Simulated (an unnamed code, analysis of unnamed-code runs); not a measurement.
# V_F (0) in a 144-atom cell of KPF6 (R-3), part 2 of 2

How does the lattice of KPF6 (R-3) respond to V_F at charge 0, and which states lie at the filling edge? The model is a cell of 144 host atoms with 1 F taken out.

unnamed code; plane-wave PAW DFT, PBEsol; relaxation and single points of a defect supercell.

So far: The starting structure; Relaxing the atoms, PBEsol.

### Step 2. Relaxing the atoms, PBEsol (continued)

Level of this step: plane-wave PAW DFT, PBEsol; relaxation of all atoms of a defect supercell (unnamed code).

Relaxation path:

```
step  energy less that of the first step (eV)  largest force component (eV/Å)
   1                                   0.0000                          4.4814
   2                                  -1.6690                          3.0872
   3                                  -2.8127                          1.0625
   4                                  -3.0241                          0.3554
   5                                  -3.0648                          0.1210
   6                                  -3.0839                          0.0245
   7                                  -3.0856                          0.0216
   8                                  -3.0846                          0.1386
   9                                  -3.0859                          0.0035
```

Relaxation step 8 was tried and not accepted.

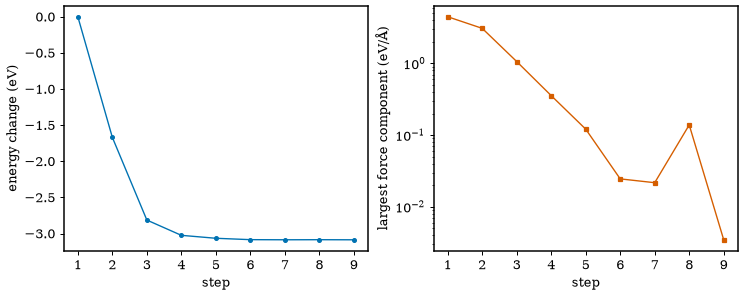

Energy and largest force along the relaxation.

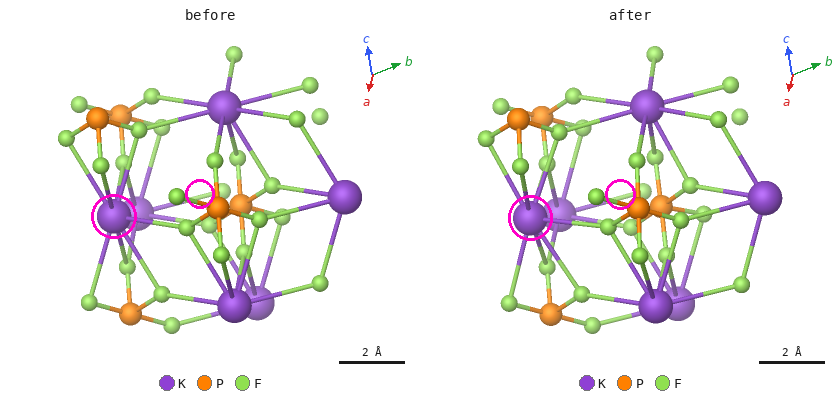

Before and after: the atoms that start within 5 Å of the centre. K77, which moves most, is ringed if it is among them. A ring with no atom in it marks the empty centre. Bonds to atoms that aren't drawn are left out.

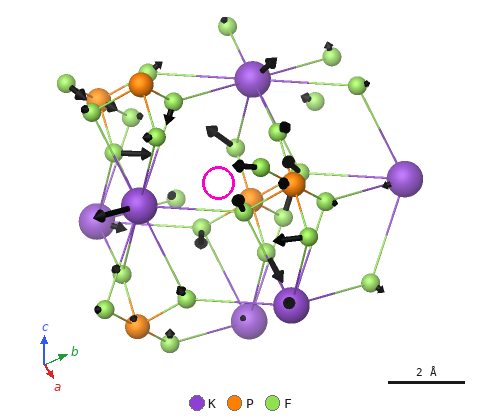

Displacements in the relaxation from the typed sites near the centre, exaggerated; the longest in the cell stands for 0.15 Å. A ring marks the centre wherever it is empty. Bonds to atoms that aren't drawn are left out.

The atoms that moved most (Å, from the sites as typed, ahead of the random displacement):

```
atom      dx      dy      dz  length
 K77   0.129  -0.080   0.013   0.152
F104   0.108  -0.014   0.086   0.139
F136   0.070  -0.064   0.085   0.127
F121  -0.109  -0.049  -0.011   0.120
 F57  -0.032   0.026   0.112   0.120
 F97  -0.048  -0.088  -0.027   0.104
F109  -0.002   0.103   0.009   0.103
F116  -0.008  -0.096  -0.028   0.100
```

The largest force component ends at 0.0035 eV/Å, within the tolerance of 0.01 eV/Å. The energy fell by 3.09 eV, counted from the randomly displaced start.

Neighbours of the ideal centre at the end:

```
atom  distance (Å)
 P87         1.613
F104         2.223
F136         2.226
 F42         2.397
 F47         2.400
F121         2.819
F109         2.837
 K78         2.965
```

### Step 3. Levels and charges at this geometry

This run also reports how far each state near the gap is spread, and the spin density at the nuclei.

Input file q0_M1.point/input.yaml:

```yaml
crystal:
  checkpoint: "../q0_M1.relax_smeared.run"
  host: checkpoint
basis:
  ecutwfc: 420
  xc_grid: 2
hamiltonian:
  xc: pbesol
kpoints:
  mp_grid: { grid: [1, 1, 1] }
magnetization:
  spin_polarized: true
  initial_magnetization: 1
  spin_locking: { lock_magnetization: hard }
scf:
  occupations: { method: fermi_dirac, width: 0.01 }
  max_iter: 60
output:
  forces: true
  eigenvalues: true
  charged_corrections:
    epsilon: [1.88, 1.88, 1.92]
    static_epsilon: [7.64, 7.64, 5.17]
    defect_position: [0.340718, 0.566064, 0.566811]
  eigenstates: { localisation: true }
  populations: true
  efg: {}
  band_densities: [{ bands: [v1, v1] }, { bands: [c1, c1] }]
  write_density: true
  write_potential: true
  volumetric_format: npy
checkpoint:
  read: "../q0_M1.relax_smeared.run"
  write: "../q0_M1.point.run"
  compress: false
  write_wavefunctions: false
  write_every: 100000
```

Command:

```sh
$ dft run input.yaml --threads 4 --pin off --max-ram 15073MiB --backend cpu --events-out ev --progress --plain --runs-dir out
```

Numbers of over 12 decimals in the logs are rounded to 6 here.

Output:

```text
[...]
crystal.checkpoint: the structure is that of <dir>, a `relax` run, at its step 9: its result, under pbesol at a charge of 0 e; 143 atoms read, 0 with a starting moment; crystal.structure_sha256 for this input is
[...]
Crystal: 143 atoms, lattice volume = 1962.550 Å³
Basis set: ecut = 420 eV, 38339 PW (Γ), exchange–correlation on 180×180×192 points (8 copies of the dense FFT grid, shifted against one another)
Bands: 644, of which v1, the nominal top of the filled ones, is band 501 counted from 1 (500 counted from 0)
Symmetry: 1 space group operations
[...]
k-points: 1
[...]
Stability of the state it starts from, as read at its close in the collinear treatment: not read negative (Ritz values of 1 − χ₀K, real part plus size of imaginary part, from 1.0 to 1.3, by its mixing steps under no symmetry); [...]
Starting moments: Σ|m| = 1 μB on 143 of 143 sites; this step starts from the density that it was given
[...]
SCF iter   1: F=—  HF=-126361.683971 eV  |F-HF|=—  |Δ(HF+E_count)|=         —  Δρ=7.03e-7 (↑7.01e-7 ↓7.03e-7)  dr2=2.68e-8  dr2_m=1.78e-10  M=1.000 μB ∫|m|=1.038 μB  β_m=0.30  ethr=8.44e-12  ⟨swp⟩=4.0  Hψ=3112  notcnv=0
[...]
SCF iter   2: F=-126361.683971 eV  HF=-126361.683971 eV  |F-HF|=5.12e-9  |Δ(HF+E_count)|=  7.57e-10  Δρ=3.80e-7 (↑3.80e-7 ↓3.76e-7)  dr2=1.05e-8  dr2_m=9.91e-11  M=1.000 μB ∫|m|=1.038 μB  ethr=2.68e-12  ⟨swp⟩=8.0  Hψ=6397  notcnv=0
SCF 1 converged in 2 iterations: F = -126361.683971 eV  dr2 = 1.05e-8
[...]
SCF converged after 2 iterations
[...]
Magnetization: 1.0000 μB (501.0000 up, 500.0000 down)
Absolute magnetization: 1.0450 μB (∫|ρ↑−ρ↓|, with the PAW one-centre terms)
[...]
Per-site moments (μB) at R_I (Å): [(1.6517726511537386e-6, 1.195213), (0.000286259, 1.170297), (1.9253890739040144e-6, 1.195405), [... 140 left out ...]
Free energy (F): -126361.683971 eV
[...]
Internal energy: -126361.683971 eV  (E = F + TS)
E sigma→0 (E₀):  -126361.683971 eV
Fermi energy:    5.122099 (↑ 6.011473, ↓ 3.215263) eV
[...]
--- Forces (eV/Å), atoms counted from 1 ---
  atom   1  K      0.00029695     0.00026936     0.00004045
  atom   2  K     -0.00022125     0.00002850     0.00022981
  [... 39 atoms left out ...]
  atom  42  F      0.00144560     0.00030233    -0.00016742
  [... 4 atoms left out ...]
  atom  47  F      0.00019050    -0.00107782    -0.00046145
  [... 29 atoms left out ...]
  atom  77  K     -0.00009031     0.00010717    -0.00060772
  atom  78  K      0.00076723    -0.00013826    -0.00076531
  [... 8 atoms left out ...]
  atom  87  P     -0.00011854    -0.00024369     0.00344309
  [... 16 atoms left out ...]
  atom 104  F     -0.00066768     0.00029023    -0.00076356
  [... 4 atoms left out ...]
  atom 109  F      0.00019950    -0.00006765    -0.00019300
  [... 11 atoms left out ...]
  atom 121  F     -0.00061882     0.00009597     0.00021994
  [... 5 atoms left out ...]
  atom 127  F     -0.00028678     0.00013212     0.00072369
  [... 8 atoms left out ...]
  atom 136  F     -0.00047318     0.00005174    -0.00059151
  [... 7 atoms left out ...]
  max |Σ_I F_I| component: 7.17e-6 eV/Å
--- PAW observables at the nuclei: V_zz in 10²¹ V/m², potentials from the cell's mean, atoms counted from 1 ---
  [... 82 lines on atoms farther from the defect left out ...]
  atom  42  F  V_zz =   +16.695629   η = 0.1574   by run symmetry: allowed
            electrostatic potential = -733.798572 V   contact ρ = 3110.876616 e/Å³   contact ρ_s (e/Å³): all electrons +0.795417, valence +1.001168
  [... 8 lines on atoms farther from the defect left out ...]
  atom  47  F  V_zz =   +16.706092   η = 0.1486   by run symmetry: allowed
[...]
atom  77  K  V_zz =    +0.468117   η = 0.4680   by run symmetry: allowed
[...]
atom  78  K  V_zz =    +0.577224   η = 0.6439   by run symmetry: allowed
[...]
atom  87  P  V_zz =    -5.437471   η = 0.0206   by run symmetry: allowed
[...]
atom 104  F  V_zz =   +16.630754   η = 0.1641   by run symmetry: allowed
[...]
atom 109  F  V_zz =   +18.860256   η = 0.0737   by run symmetry: allowed
[...]
atom 121  F  V_zz =   +18.820976   η = 0.0734   by run symmetry: allowed
[...]
atom 127  F  V_zz =   +18.880973   η = 0.0950   by run symmetry: allowed
[...]
atom 136  F  V_zz =   +16.618510   η = 0.1719   by run symmetry: allowed
[...]
--- Band table (eV) ---
[...]
--- Löwdin populations: 143 sites ---
  site symbol       q [e]    m [muB]
     0      K      8.1789     0.0000
     1      K      8.1812     0.0028
  [... 39 atoms left out ...]
    41      F      7.4635     0.0726
  [... 4 atoms left out ...]
    46      F      7.4638     0.0725
  [... 29 atoms left out ...]
    76      K      8.1776     0.0063
    77      K      8.1860     0.0118
  [... 8 atoms left out ...]
    86      P      3.0792     0.6068
  [... 16 atoms left out ...]
   103      F      7.4620     0.0751
  [... 4 atoms left out ...]
   108      F      7.4601     0.0005
  [... 11 atoms left out ...]
   120      F      7.4607     0.0005
  [... 5 atoms left out ...]
   126      F      7.4573     0.0002
  [... 8 atoms left out ...]
   135      F      7.4618     0.0749
  [... 7 atoms left out ...]
  spilling = 0.008521 (of n_electrons = 1001.000000)
--- Band densities, each state counted as filled ---
  window                                       electrons  max residual (eV)  cut levels
  bands: [v1, v1]                    1.000000 + 1.000000             3.4e-5           0
  bands: [c1, c1]                    1.000000 + 1.000000             1.8e-5           0
```

Elapsed: 86 s, on 4 threads of Arm Neoverse V1, shared host; peak memory 5.7 GiB; 5.6 min of CPU time.

From eigenstates.tsv, first k-point; energies on the run's zero. The participation number counts the atoms that a state is spread over, of 143; bands count from 0.

```
spin  band  energy (eV)  occupation  participation  largest share on  share
down   494        0.214        1.00           26.8               F19   0.05
down   495        0.224        1.00           12.9               F34   0.10
down   496        0.307        1.00           26.0               F42   0.08
down   497        0.361        1.00           72.8               F97   0.02
down   498        0.385        1.00           20.6               F42   0.11
down   499        0.453        1.00           68.5               F42   0.05
down   500        5.977        0.00            3.9               P87   0.45
down   501        7.785        0.00          137.1               P87   0.01
down   502        8.676        0.00          105.6               P86   0.02
down   503        8.753        0.00           89.4               P89   0.03
down   504        9.103        0.00           53.0               P14   0.06
  up   495        0.223        1.00           13.0               F34   0.10
  up   496        0.259        1.00            8.7              F136   0.17
  up   497        0.355        1.00           62.8              F104   0.04
  up   498        0.363        1.00           71.5               F27   0.02
  up   499        0.444        1.00          101.5               F58   0.01
  up   500        4.267        1.00            3.5               P87   0.48
  up   501        7.756        0.00          138.6               P10   0.01
  up   502        8.669        0.00          105.5               P86   0.02
  up   503        8.743        0.00           92.0               P89   0.03
  up   504        9.085        0.00           54.2               P14   0.06
  up   505        9.149        0.00           44.0               P90   0.08
```

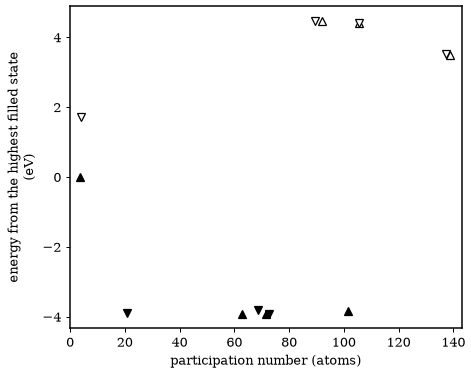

States next to the filling edge at the first k-point: energy against spread. Filled marks are occupied, open marks empty; triangles up and down are the spins.

Under PBEsol at the zone centre alone, the highest filled state is spin up, spread over 4 of 143 atoms, and the lowest empty one, 1.71 eV above it, is spin down, spread over 4 of 143 atoms.

Valence electrons by atom (Löwdin), nearest atoms first, with the excess over far atoms of the same element, which can also hold differences between inequivalent host sites (the log counts sites from 0):

```
atom  distance from the centre (Å)  electrons  excess
 P87                          1.61      3.079   0.477
F104                          2.22      7.462   0.005
F136                          2.23      7.462   0.005
 F42                          2.40      7.463   0.007
 F47                          2.40      7.464   0.007
F121                          2.82      7.461   0.004
F109                          2.84      7.460   0.003
 K78                          2.96      8.186   0.007
```

The largest moments in the atoms' spheres: P87 0.14, F104 0.08, F136 0.08, F42 0.08, F47 0.08, F57 0.00 μB.

Contact couplings A = (2/3) μ0 ge μB gN μN ρs / (2S h), for each element's most abundant magnetic isotope:

```
atom  isotope  distance from the centre (Å)  contact spin density (e/Å³)  A (MHz)
 P87      31P                          1.61                         14.6   3924.5
F136      19F                          2.23                        0.833    519.3
F104      19F                          2.22                        0.830    517.4
 F47      19F                          2.40                        0.802    500.3
 F42      19F                          2.40                        0.795    495.9
 F57      19F                          3.22                       0.0490     30.6
F109      19F                          2.84                       0.0209     13.0
F121      19F                          2.82                       0.0188     11.7
F111      19F                          5.05                      0.00877      5.5
F119      19F                          4.95                      0.00867      5.4
```

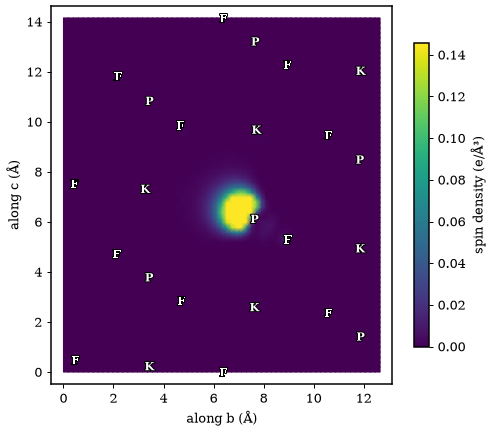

Spin density in the bc plane at fractional x = 0.341, through the centre, with atoms of K and P and F within 0.45 Å of it.

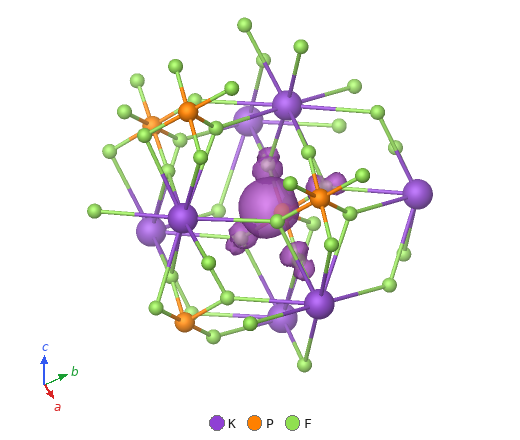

Surface of spin density = 0.049 e/Å³, which holds about 70 % of the integral of its size. Atoms within 5.5 Å of the centre are drawn.

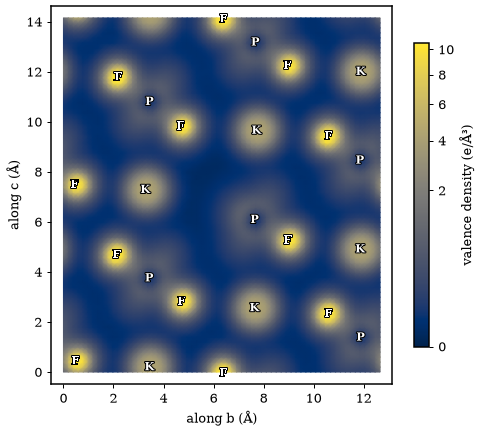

Valence density in the bc plane at fractional x = 0.341, through the centre, with atoms of K and P and F within 0.45 Å of it. It is the smooth field of the valence electrons, not physical close to the nuclei. The colour scale is stretched toward low values.

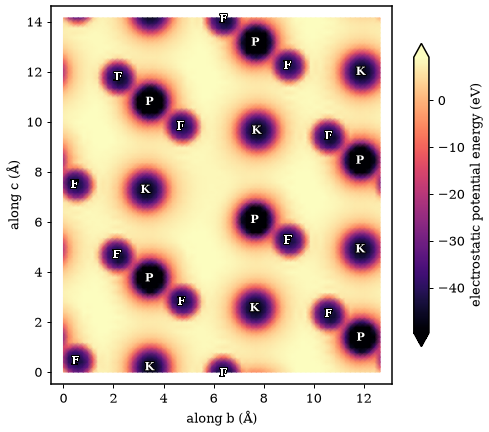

Electrostatic potential energy in the bc plane at fractional x = 0.341, through the centre, with atoms of K and P and F within 0.45 Å of it. With pseudopotentials it is smooth inside the atoms' cores, unlike the true potential.

From the caveats of place-levels on the PBEsol run of this state at the zone centre alone, each cut to its opening words:

- charge 0 (1 μB): its only k-point is the zone centre, where a defect's energies can be off by tenths of an eV or more

### Step 4. Results

```
charge                                                                 : 0
total moment                                                           : 1.00 μB, locked in the input
energy gained in the first finished relaxation of this state as set up : 3.09 eV, from the randomly displaced start
largest displacement from the ideal sites                              : 0.15 Å
atoms nearest to the centre                                            : P 1.61, F 2.22, F 2.23, F 2.40, F 2.40, F 2.82, F 2.84 Å
highest filled state at the first k-point                              : spin up, spread over 4 of 143 atoms
lowest empty state at the first k-point                                : 1.71 eV above it, spin down, spread over 4 of 143 atoms
largest contact hyperfine coupling                                     : 3925 MHz (31P, P87)
```

At charge 0 the cell relaxes by 3.09 eV from its start (a figure that depends in part on that start) in its first finished relaxation; after the last one (PBEsol) atoms stand up to 0.15 Å from the ideal sites; at the first k-point the highest filled state is spread over 4 of 143 atoms and the lowest empty one lies 1.71 eV above it. place-levels (PBEsol) holds charge 0 at 1 μB. The energy fell by 3.086 eV from the randomly displaced start; against the sites as typed, K77 ends farthest off, by 0.15 Å. What this leaves open: sampling at the zone centre alone can move energies of charged and open-shell states by tenths of an eV or more in cells of this size; PBEsol makes the gap too small and tends to spread out bound carriers.

[Logs are printed without paths, hosts, clocks, repeated set-up lines and the standing remarks that a program may print on its own settings, such as how far it seeks lower states.]

[Hosts, paths, dates, database ids (printed as entryN), source tags and the programs' standing remarks are cut or masked in the printed files.]

[A defect's name tells the site on which it was built; relaxed atoms can leave that site.]

[For some hosts the program warned that the k-mesh of the response run may be too coarse for force constants and the static dielectric constant; such warnings are not shown here.]
